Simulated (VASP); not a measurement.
# Ba₂NiTeO₆: density of states

Ba₂NiTeO₆ (space group R3̄m, No. 166), with a = 5.789 Å and c = 28.511 Å. A PBEsol+U calculation with U = 4 eV on Ni d in VASP (8 × 8 × 8 k-points). The cell was relaxed with PBEsol+U. Zero is the top of the valence band.

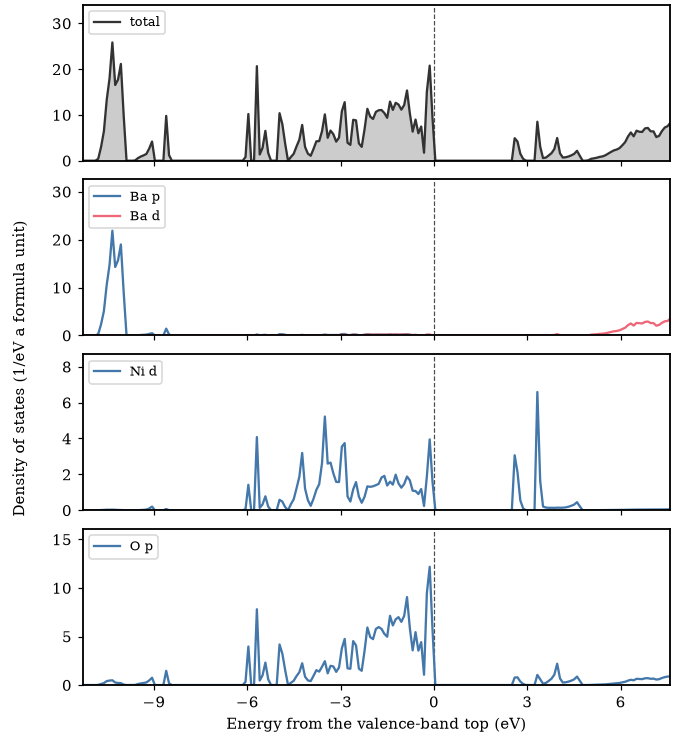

**How wide is the gap?** 2.58 eV.

**What is the uppermost eV of filled states made of?** Mostly O p (about 60 %), then Ni d (15 %).

**What makes up the first eV above the gap?** Mostly Ni d (about 60 %), then O p (15 %).

Gaps from PBEsol+U hang on the choice of U and are often still too small. Shares are parts of the total, and like the curves by orbital they count only what lies inside spheres round the atoms. No spin–orbit coupling is included, which for Te changes the states noticeably.

Run time: 10 min on 8 MPI ranks of AMD EPYC 9R45 (Zen 5), shared host (VASP, SCF and DOS, PBEsol+U, spin-polarised, Ba2NiTeO6, 20 atoms, k-mesh 8×8×8, cutoff 520 eV).
